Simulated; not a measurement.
# Dielectric function of WSe₂

WSe₂ in the hexagonal space group P6₃/mmc, with a = 3.290 Å and c = 12.970 Å. The run used PBEsol and spin–orbit coupling, for independent particles, on a mesh of 9 × 9 × 2 k-points with the bands interpolated in between, with Gaussian lines of 0.17 eV full width.

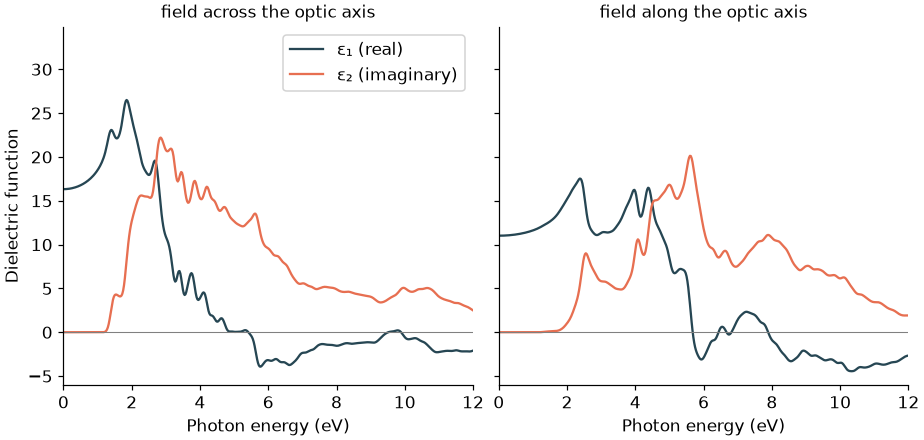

With the ions held still, the dielectric constant at zero frequency is 16.32 with the field across the optic axis; its root, 4.04, is the refractive index between the lattice vibrations and the gap. ε₂ is largest at 2.9 eV, where it reaches 22.2, with further clear peaks at 3.8, 4.2 and 5.6 eV. ε₁ first turns negative at 5.4 eV. With the field along the optic axis, ε₁ starts from 11.01 (an index of 3.32). ε₂ is largest at 5.6 eV, where it reaches 20.1, with further clear peaks at 4.1, 5.0 and 7.9 eV. ε₁ first turns negative at 5.7 eV. The smallest vertical gap is 1.30 eV.

Local fields are left out. The smallest gap of all, 0.87 eV, is indirect; the weak absorption that sets in there needs phonons and is missing here. PBEsol as a rule gives too small gaps, so direct absorption probably starts at a higher energy in the real crystal.

Values given without a source come from calculations.

Measured cost: 18 min on 4 threads of Intel Xeon Platinum 8259CL at 2.50GHz (Skylake/Cascade Lake), shared host (SCF, optical response and bands, PBEsol, spin-orbit, WSe2, 6 atoms, k-mesh 8×8×2, cutoff 420 eV, dense mesh 9×9×2).
